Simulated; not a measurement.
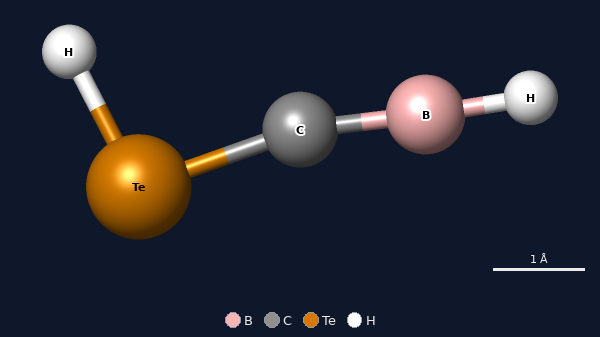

**Figure 1.** The input geometry (ball-and-stick view, seen on its broad side). Bond lengths as drawn: B–C 1.39 Å, B–H 1.17 Å, C–Te 1.89 Å and H–Te 1.68 Å.

# Single-point calculation of CH2BTe (charge +1)

- system: CH2BTe, charge +1
- method: RKS wB97M-V/def2-TZVPP

The geometry comes from this level: PBE0-D4/def2-TZVP.

## Input file
```yaml
crystal:
  periodic: [false, false, false]
  atoms:
    - {symbol: B, position_ang: [0.706763, 0.908319, 0.652770]}
    - {symbol: C, position_ang: [-0.000648, -0.043026, -0.070828]}
    - {symbol: Te, position_ang: [-0.656962, -1.280679, -1.333015]}
    - {symbol: H, position_ang: [-2.023738, -1.769612, -0.485598]}
    - {symbol: H, position_ang: [1.272859, 1.707433, 1.294701]}
basis:
  gaussian: {orbitals: def2-TZVPP}
total_charge: 1
hamiltonian: {xc: {name: wB97M-V}}
```

Hardware: 2 threads of Intel Xeon @ 2.50GHz, 11 GiB of memory available, shared host.

Command:
```bash
dft run in.yaml --threads 2 --pin off --events-out ev --progress --plain --max-ram 4352MiB
```

## The program's output
```
Functional definition: wB97M-V
  name "wB97M-V"
  cite "Mardirossian & Head-Gordon, J. Chem. Phys. 144, 214110 (2016) doi:10.1063/1.4952647"
  cite "Becke, J. Chem. Phys. 107, 8554 (1997) doi:10.1063/1.475007"
  cite "Vydrov & Van Voorhis, J. Chem. Phys. 133, 244103 (2010) doi:10.1063/1.3521275"
  # Of w^i u^j: cxij and so on, Table III.
  parameter omega = 0.3/bohr
  parameter cx = 0.15
  parameter cx01 = 1.007
  parameter cx10 = 0.259
  parameter css00 = 0.443
  parameter css04 = -1.437
  parameter css10 = -4.535
  parameter css20 = -3.390
  parameter css43 = 4.278
  parameter cos00 = 1.000
  parameter cos10 = 1.358
  parameter cos20 = 2.924
  parameter cos21 = -8.812
  parameter cos60 = -1.390
  parameter cos61 = 9.142
  parameter b = 6.0
  parameter c = 0.01
  gx(w, u) = 1 - cx + cx01*u + cx10*w
  gss(w, u) = css00 + css04*u^4 + css10*w + css20*w^2 + css43*w^4*u^3
  gos(w, u) = cos00 + cos10*w + (cos20 + cos21*u)*w^2 + (cos60 + cos61*u)*w^6
  exchange = spin_sum(e_x_unif_sr(omega)*gx(b97_w, b97_u_x)) + cx*exact_x_sr(omega) + exact_x_lr(omega)
  correlation = spin_sum(e_c_pw_mod_same_spin*gss(b97_w, b97_u_same))
      + integral(e_c_pw_mod_opposite_spin*gos(b97_w_opposite, b97_u_opposite)) + vv10(b, c)
878 factors; their error is unknown
207 factors; integrals over basis functions are off by at most 2.4e-5 eV
mean field evaluation 1: about -9012.8989 eV, gradient 7.5e1 eV
mean field evaluation 2: about -8990.5554 eV, gradient 1.1e2 eV
mean field evaluation 4: about -9026.4606 eV, gradient 5.3e0 eV
mean field evaluation 8: about -9026.5704 eV, gradient 8.5e-2 eV
mean field evaluation 16: about -9026.6077 eV, gradient 5.9e-5 eV
mean field -9026.60771195 eV, -331.7217149598 hartree, gradient 5.9e-5 eV, S^2 0.000000; 0 other end points of the search recorded, 0 dependent functions left out
reference -9026.60776085 eV, -331.7217167569 hartree; 18, 18 occupied and 122, 122 virtual orbitals, 878 factors
Total energy: -9026.60776085 eV, -331.7217167569 hartree
```

## Key numbers

```tsv
quantity	value
outcome	converged
total energy	−9026.6078 eV
SCF solution under orbital rotations	stable
wall time	6 s (CPU time 11 s)
peak memory	0.31 GiB
```
